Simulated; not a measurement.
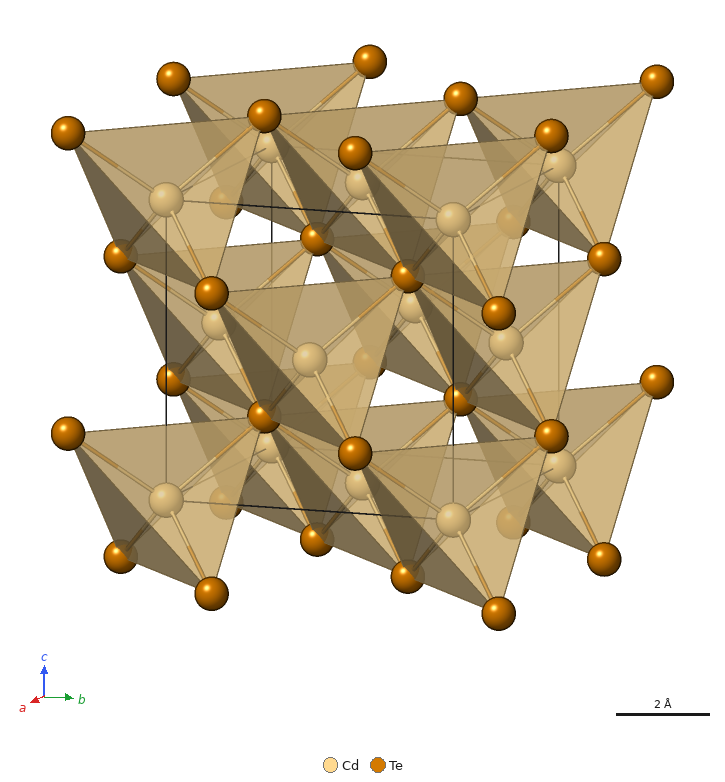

*The structure as given in the input (polyhedral view of the cell 4 times as large as that of the calculation, set on its symmetry axes, seen slightly off an axis; polyhedra are completed across the faces of the cell).*

**CdTe: single-point calculation**

- system: CdTe (F-43m, 2 atoms in the cell)
- method: DFT, r2SCAN, plane waves, PAW, no spin polarisation

The structure derives from an entry of the Crystallography Open Database.

Input file
```yaml
crystal:
  lattice:
    - [0.0, 3.3103531507, 3.3103531507]
    - [3.3103531507, 0.0, 3.3103531507]
    - [3.3103531507, 3.3103531507, 0.0]
  atoms:
    - { symbol: Cd, position: [0.0, 0.0, 0.0] }
    - { symbol: Te, position: [0.25, 0.25, 0.25] }
basis:
  ecutwfc: 500
kpoints:
  mp_grid: { grid: [8, 8, 8] }
hamiltonian:
  xc: r2scan
scf:
  occupations: { method: gaussian, width: 0.02 }
  n_extra_bands: 16
  algorithm: direct_min
output:
  forces: true
  eigenvalues: true
  stress: true
```

Launch command:
```bash
dft run input.yaml --threads 1 --pin off --max-ram 2560MiB --backend cpu --events-out ev --progress --plain --runs-dir out
```

Log
```
scf.n_extra_bands = 16 over 18 filled bands (N_el = 36.0): the run solves 34 bands
Engine: dft, aarch64-unknown-linux-gnu
Pseudopotentials: kind: paw
Pseudopotential: Cd, paw, valence charge 20, recommended cutoff 500 eV (meta_gga), Cd.paw
Pseudopotential: Te, paw, valence charge 16, recommended cutoff 500 eV (meta_gga), Te.paw
Functional definition: r2SCAN
  parameter k0 = 0.174
  parameter k1 = 0.065
  parameter a1 = 4.9479
  exchange = r2scan_x(k0 = k0, k1 = k1, a1 = a1)
  correlation = r2scan_c
Crystal: 2 atoms, lattice volume = 72.553 Å³
Basis set: ecut = 500 eV, 1837 PW (Γ), exchange–correlation on 144×144×144 points (64 copies of the dense FFT grid, shifted against one another)
Bands: 34, of which v1, the nominal top of the filled ones, is band 18 counted from 1 (17 counted from 0)
Symmetry: 24 space group operations
Space group: F-43m (ITA 216), of the structure as read, at distance tolerance 4.2e-5 Å
k-points: 29 of 512 (time reversal used)
Non-local potential: Cd, projectors of the file, l = 0: 3, l = 1: 2, l = 2: 2, l = 3: 1
Non-local potential: Te, projectors of the file, l = 0: 2, l = 1: 2, l = 2: 2, l = 3: 2
PAW form: soft (Blöchl's): semilocal exchange-correlation on the pseudo side does not see the compensation charge
PAW frozen core: Cd, regenerated for the run's functional (the file was generated under x = pbe(κ = 0.804, μ = 0.2195149727645171), c = pbe(β = 0.06672455060314922))
PAW frozen core: Te, regenerated for the run's functional (the file was generated under x = pbe(κ = 0.804, μ = 0.2195149727645171), c = pbe(β = 0.06672455060314922))
PAW one-centre angular grid: Cd, 590 points (default); XC on 160 Gauss nodes
PAW one-centre angular grid: Te, 590 points (default); XC on 160 Gauss nodes
Initial density: superposition of atomic densities (neutral atoms: chi_scale 0, normalization atom), corrected by the library's trained network
Initial wavefunctions: pseudopotential atomic-orbital guess
Functional: x = r2scan, c = r2scan; τ floored in thin density (d = 2e-4 eV/Å³)
SCF iter   1: F=—  HF=-15264.126876 eV  |F-HF|=—  |Δ(HF+E_count)|=         —  Δρ=4.30e-3  dr2=8.32e-3  dr2_τ=1.06e-2  ethr=1.77e-3  ⟨swp⟩=11.2  Hψ=5273  notcnv=0
preconditioner: auto → none  [insulator: Δε(μ)=1.029 eV  Ē_g=18.659 eV  σ=0.020 eV  W_gap=1.00  n_scr=14 (ndim 8)  ℏωp=18.5 eV  f_vac=0.207  D(μ)=0.00/eV (n_scr^D=0)  ε∞_Penn≈2.0]
iter 2 solved again at ethr=1.05e-6 eV; its pass at ethr=2.31e-5 eV (dr2=3.77e-4 eV) is discarded
SCF iter   2: F=—  HF=-15264.133298 eV  |F-HF|=—  |Δ(HF+E_count)|=   6.42e-3  Δρ=9.91e-4  dr2=3.79e-4  dr2_τ=3.02e-5  ethr=1.05e-6  ⟨swp⟩=2.1  Hψ=4517  notcnv=0  defer=3
SCF iter   3: F=—  HF=-15264.133126 eV  |F-HF|=—  |Δ(HF+E_count)|=   1.72e-4  Δρ=1.30e-4  dr2=7.77e-6  dr2_τ=4.45e-7  ethr=1.05e-6  ⟨swp⟩=3.1  Hψ=1645  notcnv=0  defer=3
SCF iter   4: F=—  HF=-15264.133125 eV  |F-HF|=—  |Δ(HF+E_count)|=   8.34e-7  Δρ=1.00e-5  dr2=3.73e-8  dr2_τ=9.58e-9  ethr=2.16e-8  ⟨swp⟩=3.1  Hψ=1664  notcnv=0  defer=3
SCF iter   5: F=-15264.133125 eV  HF=-15264.133125 eV  |F-HF|=5.60e-10  |Δ(HF+E_count)|=   3.71e-8  Δρ=1.26e-6  dr2=5.35e-10  dr2_τ=6.62e-11  ethr=1.04e-10  ⟨swp⟩=4.0  Hψ=2045  notcnv=0
SCF 1 converged in 5 iterations: F = -15264.133125 eV  dr2 = 5.35e-10
  Residual-converged pass: ⟨swp⟩=2.8  Hψ=1515  notcnv=0  max |occ|·‖R‖ = 6.6e-6 eV (tolerance 6.7e-6 eV)  dr2=5.43e-10  dr2_τ=6.69e-11  dr2_onsite=5.17e-10  max |Δocc| = 1.2e-319
  greatest PAW one-centre occupation: 1.001 electrons in one spin orbital (limit 2), on the Cd atom at site 0 (counted from 0), in its partial waves of l = 1
```

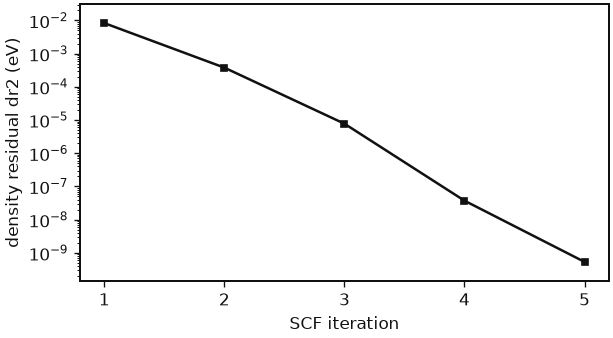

*Convergence of the self-consistent field: density residual dr2 against the SCF iteration.*

The residual falls at every step.

```
SCF converged after 5 iterations
Stability not checked: this state was not tested for a lower state beside it, because a direct minimisation reached the state, and no test of it is asked (direct_minimisation; see scf.lower_state_search)
Free energy (F): -15264.133125 eV
Harris-Foulkes:  -15264.133125 eV  (|F-HF|=5.60e-10)
Internal energy: -15264.133125 eV  (E = F + TS)
E sigma→0 (E₀):  -15264.133125 eV
Fermi energy:    6.869505 eV
--- Per-component energies (eV) ---
  E_band       = -853.134796
  E_kinetic    = 684.678084
  E_local      = -5560.145447  (includes V_loc(G=0)·N_el)
  E_nonlocal   = -275.642287
  E_hartree    = 2792.115366
  E_xc         = -282.859569
  E_vxc        = -356.776276  (∫ρ·V_xc dr)
  E_paw        = -8793.115181  (= ΣΔE_a)
  E_vpaw       = -953.693594  (= ΣTr[D̂ρ^β])
  E_aug_tail   = -0.000032  (compensation charges beyond the density's cutoff)
  E_vtau       = 24.214417  (kinetic-family band-sum trace: ∫τ·v_τ [+ j·A + Jᵃ·Aᵃ] dr)
  E_ewald      = -3828.884144
  E_core_change = -0.279915  (= ΣΔE_core)
  E_smearing   = -0.000000  (= −TS)
  E_closure    = 0.000000  (closes the sum)
  Σ components = -15264.133125   (vs F -15264.133125, Δ=0.00e0)
--- Forces (eV/Å), atoms counted from 1 ---
  atom   1  Cd     0.00000000    -0.00000000    -0.00000000
  atom   2  Te    -0.00000000     0.00000000    -0.00000000
  max |Σ_I F_I| component: 1.27e-16 eV/Å
--- Stress (GPa, compression-positive) ---
       -1.082560       0.000000      -0.000000
       -0.000000      -1.082560       0.000000
       -0.000000       0.000000      -1.082560
  P = ⅓ Tr σ = -1.0826 GPa (-10.826 kbar)
--- Band table (eV; the first three rows and the last of 29) ---
  k-point 0: bands = ["-98.4748", "-58.6272", "-58.6272", "-58.6272", "-30.2995", "-30.2995", "-30.2995", "-30.2905", "-30.2905", "-4.8272", "-2.0641", "-2.0641", "-2.0641", "-1.8322", "-1.8322", "6.3324", "6.3324", "6.3324", "7.4062", "11.4241", "11.4241", "11.4241", "14.1367", "16.1483", "16.1483", "16.9039", "16.9039", "16.9039", "18.9460", "26.0337", "26.0337", "26.0337", "27.9909", "27.9909"]
  k-point 1: bands = ["-98.4749", "-58.6272", "-58.6272", "-58.6272", "-30.2995", "-30.2995", "-30.2995", "-30.2905", "-30.2905", "-4.7756", "-2.0545", "-2.0545", "-2.0175", "-1.8328", "-1.8328", "5.2335", "6.2121", "6.2121", "8.2193", "11.3417", "11.6224", "11.6224", "14.8992", "15.4338", "15.4338", "16.4223", "18.1187", "18.1187", "20.0635", "24.7376", "24.7376", "25.5598", "26.1186", "27.5855"]
  k-point 2: bands = ["-98.4749", "-58.6272", "-58.6272", "-58.6272", "-30.2995", "-30.2994", "-30.2994", "-30.2904", "-30.2904", "-4.6514", "-2.0328", "-2.0328", "-1.8682", "-1.8322", "-1.8322", "3.7988", "5.9524", "5.9524", "8.6359", "11.9395", "11.9395", "11.9877", "15.0150", "15.2254", "15.2254", "17.5524", "19.9697", "19.9697", "22.1441", "22.3720", "22.3720", "22.7291", "26.3425", "27.9134"]
  k-point 28: bands = ["-98.4749", "-58.6272", "-58.6272", "-58.6272", "-30.2995", "-30.2994", "-30.2990", "-30.2905", "-30.2902", "-4.3772", "-1.9563", "-1.9489", "-1.8565", "-1.8303", "-1.3074", "2.4367", "4.2024", "4.3586", "10.7740", "11.2902", "12.3498", "13.0660", "16.3151", "17.8612", "18.0276", "18.2714", "20.3476", "21.6006", "21.8910", "21.9492", "22.7167", "23.7173", "23.9787", "25.6987"]
```

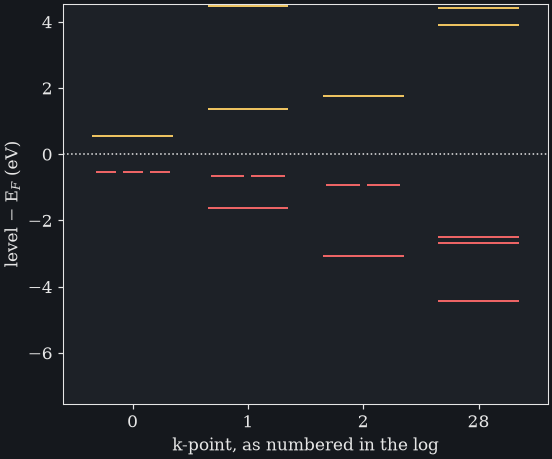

*Kohn–Sham levels near the Fermi level (dotted) at the few k-points that the log prints; levels within 0.02 eV of each other stand side by side.*

Among these points the highest filled and lowest empty levels are 1.07 eV apart, which is the gap on the mesh.

Results in brief

```csv
quantity,value
outcome,converged
space group (tolerance 0.01 Å),F-43m (216)
electrons treated,36
free energy,−15264.1331 eV
Fermi energy,6.870 eV
gap on the k-point mesh,1.07 eV
pressure,−1.08 GPa
largest force (length of the vector),under 0.001 eV/Å
hardware,"1 thread of Arm Neoverse V1, 112 GiB of memory available, shared host"
wall time,35 s
peak memory,0.59 GiB
```

Settings chosen away from the usual ones: scf.n_extra_bands set to 16; scf.algorithm set to direct_min.
